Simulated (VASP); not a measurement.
# Band structure of GaCuSe₂, by element

GaCuSe₂ in the tetragonal space group I4̄2d, with a = 5.619 Å and c = 11.026 Å. Calculated in VASP with the LDA functional (4 × 4 × 4 k-points). The size of the dots shows how much of each state lies on each element, as shares of the weight projected on atoms.

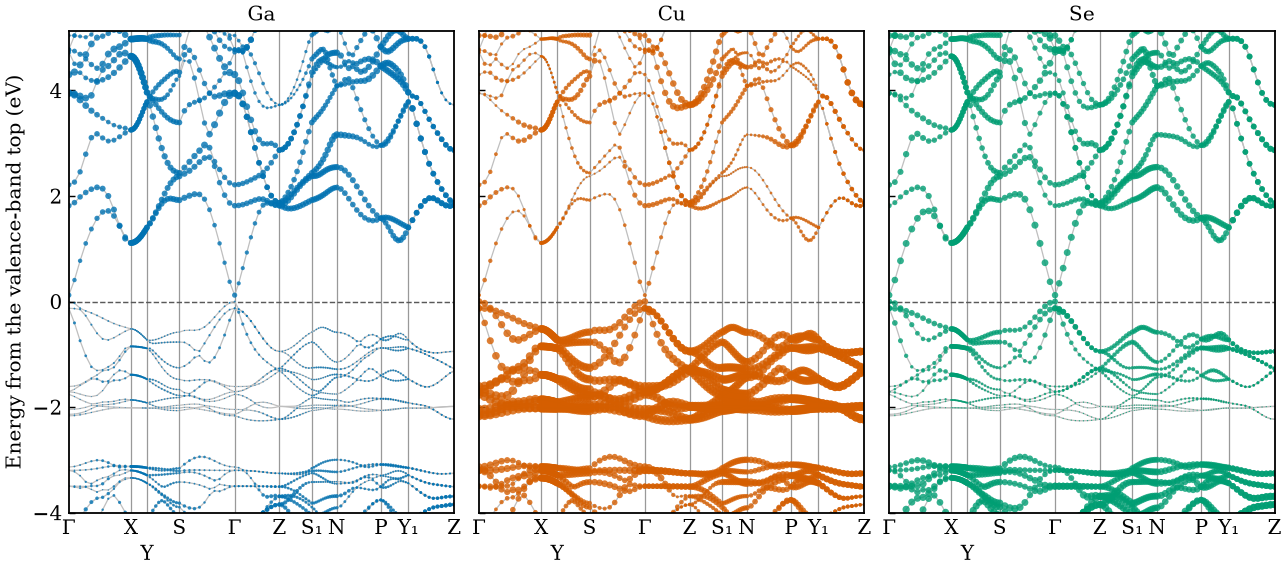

At the valence-band top, at Γ, 53 % of the weight lies on Cu, 43 % on Se and 4 % on Ga. At the conduction-band bottom, at Γ, 49 % of the weight lies on Se, 32 % on Ga and 19 % on Cu. Both band edges lie at Γ on this path. The gap is 0.12 eV and direct on this path, to within 0.01 eV. LDA as a rule gives too small a gap, so the measured one is probably larger. The run leaves out spin–orbit coupling, which splits some of these bands by up to a few tenths of an eV.

Run time: 71 s on 8 MPI ranks of Intel Xeon 6975P-C (Granite Rapids), shared host (VASP, SCF and bands, LDA, GaCuSe2, 8 atoms, k-mesh 4×4×4, cutoff 400 eV).
